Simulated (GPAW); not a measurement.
# Monolayer ZrNBr: bands and energy distribution curves

A single sheet of ZrNBr, cut from the crystal (space group R3̄m), with relaxed atoms (a = 3.516 Å in the plane). On the left, the states along lines of the zone; on the right, cuts at fixed wave vector, each scaled to its own maximum. Taken from a PBEsol calculation by GPAW (a plane-wave cutoff of 500 eV and 12 × 12 × 1 k-points). Zero is the highest filled state on the path.

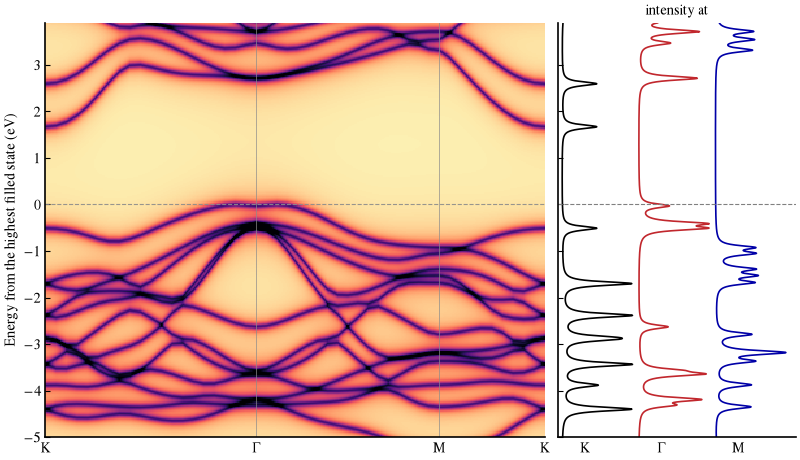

The highest filled state on the path lies between Γ and K, about 10 % of the way from Γ, the lowest empty one at K: an indirect gap of 1.67 eV, with 2.18 eV for the smallest vertical step, at K. The curve at K has its uppermost filled peaks at −0.51, −1.70, −2.38 and −2.88 eV.

For this picture levels are drawn 100 meV wide (full width at half height), and joined by number between the computed points, so a crossing can look like a narrow gap; dark means much weight. Kohn–Sham levels stand in for the energies that photoemission would measure, and matrix elements, which fade or hide some bands in a real spectrum, are left out. Photoemission itself sees only the part below zero. Whether ZrNBr takes this crystal structure at room conditions isn't tested here. Gaps from this functional are too small as a rule. Spin–orbit coupling is left out.

Measured cost: 3.2 min on 4 MPI ranks of Arm Neoverse V1, shared host (GPAW, SCF and bands, PBEsol, ZrBrN, 6 atoms, k-mesh 12×12×1, cutoff 500 eV).
